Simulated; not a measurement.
**C₄H₆F₄: a spread of methods and bases**

How do the results and run time of C₄H₆F₄ respond when the settings are drawn wide?

Computed with an electronic-structure code, Gaussian basis. Level: the settings change from run to run.

## 1. The geometry

The geometry comes from an earlier relaxation with PBE0-D4 in a triple-zeta def2 set; it is a stationary point, not always the lowest conformer.

SMILES `FCC(F)(CF)CF`, 14 atoms, charge 0, spin multiplicity 1.

Atoms are counted from 1 here; the program's logs count them from 0.

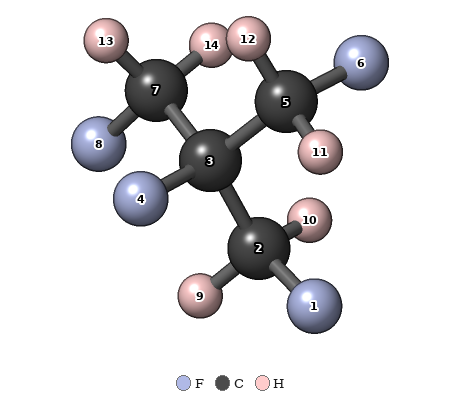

The geometry (fluorine light blue, carbon dark grey, hydrogen pink); atoms are numbered from 1 in the order of the file.

Geometry (Å):

```mol
C4H6F4
  3D, bonds by distance, orders not assigned

 14 13  0  0  0  0  0  0  0  0999 V2000
   -2.0375   -0.0869    1.2122 F   0  0
   -0.8093   -0.6659    0.9871 C   0  0
   -0.2053   -0.1230   -0.2893 C   0  0
   -1.0014   -0.5198   -1.3552 F   0  0
   -0.2130    1.3986   -0.3313 C   0  0
    0.5213    1.8990    0.7229 F   0  0
    1.1966   -0.6471   -0.5028 C   0  0
    1.2627   -2.0033   -0.2700 F   0  0
   -0.9429   -1.7451    0.8994 H   0  0
   -0.1573   -0.4389    1.8348 H   0  0
   -1.2403    1.7565   -0.2515 H   0  0
    0.2311    1.7513   -1.2663 H   0  0
    1.4933   -0.4601   -1.5384 H   0  0
    1.8891   -0.1444    0.1774 H   0  0
  1  2  8  0
  2  3  8  0
  3  4  8  0
  3  5  8  0
  5  6  8  0
  3  7  8  0
  7  8  8  0
  2  9  8  0
  2 10  8  0
  5 11  8  0
  5 12  8  0
  7 13  8  0
  7 14  8  0
M  END
```

## 2. RPA/aug-cc-pVTZ

This run has correlated electrons set to all, high accuracy.

The input, in.yaml:

```yaml
crystal:
  periodic: [false, false, false]
  atoms:
    - {symbol: F, position_ang: [-2.037479, -0.086939, 1.212151]}
    - {symbol: C, position_ang: [-0.809263, -0.665923, 0.987120]}
    - {symbol: C, position_ang: [-0.205304, -0.123049, -0.289250]}
    - {symbol: F, position_ang: [-1.001385, -0.519821, -1.355238]}
    - {symbol: C, position_ang: [-0.213007, 1.398569, -0.331268]}
    - {symbol: F, position_ang: [0.521338, 1.898973, 0.722885]}
    - {symbol: C, position_ang: [1.196555, -0.647060, -0.502760]}
    - {symbol: F, position_ang: [1.262707, -2.003276, -0.270031]}
    - {symbol: H, position_ang: [-0.942857, -1.745127, 0.899427]}
    - {symbol: H, position_ang: [-0.157338, -0.438935, 1.834761]}
    - {symbol: H, position_ang: [-1.240296, 1.756508, -0.251528]}
    - {symbol: H, position_ang: [0.231053, 1.751345, -1.266347]}
    - {symbol: H, position_ang: [1.493313, -0.460088, -1.538433]}
    - {symbol: H, position_ang: [1.889064, -0.144377, 0.177412]}
basis:
  gaussian: {orbitals: aug-cc-pVTZ}
hamiltonian: {xc: {name: HF}}
correlation: {method: rpa, electrons: all}
accuracy: high
```

Launch:

```
dft run in.yaml --threads 2 --pin off --events-out ev --progress --plain --max-ram 32768MiB --backend cuda --devices 0, --max-vram 18GiB
```

The program printed:

```text
Functional definition: HF
  name "HF"
  cite "Fock, Z. Phys. 61, 126 (1930) doi:10.1007/BF01340294"
  parent pbe
  exchange = exact_x
  correlation = 0
7786 factors; integrals over basis functions are off by at most 3.2e-9 eV
mean field evaluation 1: about -15041.7949 eV, gradient 4.0e1 eV
mean field evaluation 2: about -15041.9474 eV, gradient 4.1e1 eV
mean field evaluation 4: about -15045.6459 eV, gradient 5.5e0 eV
mean field evaluation 8: about -15045.7165 eV, gradient 2.4e-1 eV
mean field -15045.71666459 eV, -552.9198890705 hartree, gradient 4.6e-8 eV, S^2 0.000000; 0 other end points of the search recorded, 0 dependent functions left out
reference -15045.71666459 eV, -552.9198890705 hartree; 33, 33 occupied and 473, 473 virtual orbitals, 7786 factors
Total energy: -15106.08659436 eV, -555.1384430696 hartree
```

Run time: 27 s. Hardware: 1 × H100 (card shared with other runs) with 2 threads of AMD EPYC 7R13, shared host; peak host memory 8.6 GiB.

## 3. BHLYP/cc-pVTZ-DK

Set apart from the defaults: density fitting with def2-universal-jkfit, D3(BJ) with three-body dispersion, relativity set to scalar, the search for lower states set to full.

Edit in.yaml of step 2 so:

```diff
@@ -18,5 +18,5 @@
 basis:
-  gaussian: {orbitals: aug-cc-pVTZ}
-hamiltonian: {xc: {name: HF}}
-correlation: {method: rpa, electrons: all}
-accuracy: high
+  gaussian: {orbitals: cc-pVTZ-DK, fitting: {mean_field: def2-universal-jkfit}}
+hamiltonian: {xc: {name: BHLYP}, dispersion: d3bjatm, pseudopotentials: {relativity: scalar}}
+scf: {lower_state_search: full}
+output: {forces: true}
```

Same command.

The program printed, shortened:

```text
Functional definition: BHLYP
  name "BHLYP"
  cite "Becke, J. Chem. Phys. 98, 1372 (1993) doi:10.1063/1.464304"
  cite "Becke, Phys. Rev. A 38, 3098 (1988) doi:10.1103/PhysRevA.38.3098"
  cite "Lee, Yang & Parr, Phys. Rev. B 37, 785 (1988) doi:10.1103/PhysRevB.37.785"
[...]
716 factors; integrals over basis functions are off by at most 9.3e-1 eV
[...]
mean field -15123.20545255 eV, -555.7675495043 hartree, gradient 5.1e-5 eV, S^2 0.000000; 0 other end points of the search recorded, 0 dependent functions left out
[...]
reference -15123.20560831 eV, -555.7675552286 hartree; 33, 33 occupied and 291, 291 virtual orbitals, 716 factors
Total energy: -15123.56420504 eV, -555.7807334151 hartree
Relativity: scalar
Atom 0 at    -2.037479    -0.086939     1.212151 Å, force     0.309021    -0.120324    -0.077172 eV/Å
[...]
Atom 4 at    -0.213007     1.398569    -0.331268 Å, force    -0.145930     0.147382    -0.157091 eV/Å
Atom 5 at     0.521338     1.898973     0.722885 Å, force    -0.158152    -0.166772    -0.243600 eV/Å
Atom 6 at     1.196555    -0.647060    -0.502760 Å, force     0.199709     0.057995    -0.101019 eV/Å
Atom 7 at     1.262707    -2.003276    -0.270031 Å, force    -0.052065     0.342215    -0.041446 eV/Å
Atom 8 at    -0.942857    -1.745127     0.899427 Å, force     0.027950     0.395239     0.033742 eV/Å
Atom 9 at    -0.157338    -0.438935     1.834761 Å, force    -0.250087    -0.056488    -0.294430 eV/Å
Atom 10 at    -1.240296     1.756508    -0.251528 Å, force     0.386720    -0.120602    -0.003810 eV/Å
Atom 11 at     0.231053     1.751345    -1.266347 Å, force    -0.138702    -0.111950     0.346138 eV/Å
Atom 12 at     1.493313    -0.460088    -1.538433 Å, force    -0.100223    -0.094215     0.368112 eV/Å
Atom 13 at     1.889064    -0.144377     0.177412 Å, force    -0.247743    -0.204247    -0.230130 eV/Å
Dipole moment:     0.318407     0.179294    -0.101777 e Å
```

Run time: 10 s. Hardware: 1 × H100 (card shared with other runs) with 2 threads of AMD EPYC 7R13, shared host; peak host memory 0.84 GiB.

Largest force 0.405 eV/Å, dipole 1.82 D.

## 4. wB97/def2-TZVPP

This run has high accuracy, the search for lower states set to full.

Edit in.yaml of step 3 so:

```diff
@@ -18,4 +18,5 @@
 basis:
-  gaussian: {orbitals: cc-pVTZ-DK, fitting: {mean_field: def2-universal-jkfit}}
-hamiltonian: {xc: {name: BHLYP}, dispersion: d3bjatm, pseudopotentials: {relativity: scalar}}
+  gaussian: {orbitals: def2-TZVPP}
+hamiltonian: {xc: {name: wB97}}
+accuracy: high
 scf: {lower_state_search: full}
```

Launched as before.

The program printed, shortened:

```text
Functional definition: wB97
  name "wB97"
  cite "Chai & Head-Gordon, J. Chem. Phys. 128, 084106 (2008) doi:10.1063/1.2834918"
  cite "Becke, J. Chem. Phys. 107, 8554 (1997) doi:10.1063/1.475007"
[...]
  # The coefficients of nought are those of the uniform gas.
[...]
      + integral(e_c_pw_opposite_spin*poly(b97_u_opposite, 1, cos1, cos2, cos3, cos4))
5993 factors; integrals over basis functions are off by at most 4.0e-8 eV
844 factors; integrals over basis functions are off by at most 2.2e-9 eV
[...]
mean field -15117.32995788 eV, -555.5516290578 hartree, gradient 7.0e-8 eV, S^2 0.000000; 0 other end points of the search recorded, 0 dependent functions left out
[...]
reference -15117.32995687 eV, -555.5516290208 hartree; 33, 33 occupied and 299, 299 virtual orbitals, 5993 factors
Total energy: -15117.32995687 eV, -555.5516290208 hartree
[...]
Atom 4 at    -0.213007     1.398569    -0.331268 Å, force    -0.250599    -0.012893    -0.353505 eV/Å
Atom 5 at     0.521338     1.898973     0.722885 Å, force     0.234995     0.135873     0.339654 eV/Å
Atom 6 at     1.196555    -0.647060    -0.502760 Å, force     0.138013     0.364630    -0.116501 eV/Å
Atom 7 at     1.262707    -2.003276    -0.270031 Å, force    -0.005508    -0.408222     0.079568 eV/Å
Atom 8 at    -0.942857    -1.745127     0.899427 Å, force    -0.005146    -0.018900    -0.005356 eV/Å
Atom 9 at    -0.157338    -0.438935     1.834761 Å, force     0.015546     0.012379     0.016224 eV/Å
Atom 10 at    -1.240296     1.756508    -0.251528 Å, force    -0.018920     0.006635     0.008309 eV/Å
Atom 11 at     0.231053     1.751345    -1.266347 Å, force     0.015866     0.002264    -0.014333 eV/Å
Atom 12 at     1.493313    -0.460088    -1.538433 Å, force     0.001952    -0.000877    -0.016541 eV/Å
Atom 13 at     1.889064    -0.144377     0.177412 Å, force     0.010764     0.007431     0.020890 eV/Å
Dipole moment:     0.314441     0.176910    -0.095690 e Å
```

It took 21 s on 1 × H100 (card shared with other runs) with 2 threads of AMD EPYC 7R13, shared host; peak host memory 1.6 GiB.

Largest force 0.435 eV/Å, dipole 1.79 D.

## 5. LC-wPBE/cc-pVDZ

Options: unrestricted orbitals, density fitting with cc-pVTZ-jkfit.

Edit in.yaml of step 4 so:

```diff
@@ -18,6 +18,4 @@
 basis:
-  gaussian: {orbitals: def2-TZVPP}
-hamiltonian: {xc: {name: wB97}}
-accuracy: high
-scf: {lower_state_search: full}
-output: {forces: true}
+  gaussian: {orbitals: cc-pVDZ, fitting: {mean_field: cc-pVTZ-jkfit}}
+magnetization: {spin_polarized: true, initial_magnetization: 0}
+hamiltonian: {xc: {name: LC-wPBE}}
```

Launch:

```
dft run in.yaml --threads 2 --pin off --events-out ev --progress --plain --max-ram 32768MiB --backend cpu
```

The program printed, shortened:

```text
Functional definition: LC-wPBE
  name "LC-wPBE"
  cite "Vydrov & Scuseria, J. Chem. Phys. 125, 234109 (2006) doi:10.1063/1.2409292"
  cite "Heyd & Scuseria, J. Chem. Phys. 120, 7274 (2004) doi:10.1063/1.1668634"
  cite "Ernzerhof & Perdew, J. Chem. Phys. 109, 3313 (1998) doi:10.1063/1.476928"
  cite "Perdew, Burke & Ernzerhof, Phys. Rev. Lett. 77, 3865 (1996) doi:10.1103/PhysRevLett.77.3865"
  parent pbe
[...]
812 factors; integrals over basis functions are off by at most 1.6e-1 eV
812 factors; integrals over basis functions are off by at most 6.7e-7 eV
[...]
mean field -15104.91294523 eV, -555.0953122596 hartree, gradient 7.1e-5 eV, S^2 0.000000; 0 other end points of the search recorded, 0 dependent functions left out
reference -15104.91294524 eV, -555.0953122597 hartree; 33, 33 occupied and 109, 109 virtual orbitals, 812 factors
Total energy: -15104.91294524 eV, -555.0953122597 hartree
```

It took 4.4 s on 2 threads of AMD EPYC 7R13, shared host.

⟨S²⟩ 0.000.

## 6. wB97M-V/def2-mTZVPP

This run has relativity set to none.

Edit in.yaml of step 5 so:

```diff
@@ -18,4 +18,3 @@
 basis:
-  gaussian: {orbitals: cc-pVDZ, fitting: {mean_field: cc-pVTZ-jkfit}}
-magnetization: {spin_polarized: true, initial_magnetization: 0}
-hamiltonian: {xc: {name: LC-wPBE}}
+  gaussian: {orbitals: def2-mTZVPP}
+hamiltonian: {xc: {name: wB97M-V}, pseudopotentials: {relativity: none}}
```

Same command.

The program printed, shortened:

```text
Functional definition: wB97M-V
  name "wB97M-V"
  cite "Mardirossian & Head-Gordon, J. Chem. Phys. 144, 214110 (2016) doi:10.1063/1.4952647"
  cite "Becke, J. Chem. Phys. 107, 8554 (1997) doi:10.1063/1.475007"
  cite "Vydrov & Van Voorhis, J. Chem. Phys. 133, 244103 (2010) doi:10.1063/1.3521275"
  # Of w^i u^j: cxij and so on, Table III.
[...]
  gx(w, u) = 1 - cx + cx01*u + cx10*w
  gss(w, u) = css00 + css04*u^4 + css10*w + css20*w^2 + css43*w^4*u^3
  gos(w, u) = cos00 + cos10*w + (cos20 + cos21*u)*w^2 + (cos60 + cos61*u)*w^6
[...]
      + integral(e_c_pw_mod_opposite_spin*gos(b97_w_opposite, b97_u_opposite)) + vv10(b, c)
1692 factors; their error is unknown
426 factors; integrals over basis functions are off by at most 5.8e-6 eV
[...]
mean field -15114.46057277 eV, -555.4461811001 hartree, gradient 1.8e-5 eV, S^2 0.000000; 0 other end points of the search recorded, 0 dependent functions left out
reference -15114.46060880 eV, -555.4461824241 hartree; 33, 33 occupied and 169, 169 virtual orbitals, 1692 factors
Total energy: -15114.46060880 eV, -555.4461824241 hartree
```

Run time: 12 s. Hardware: 2 threads of AMD EPYC 7R13, shared host; peak memory 0.64 GiB.

(Part 1 of 2 ends here.)
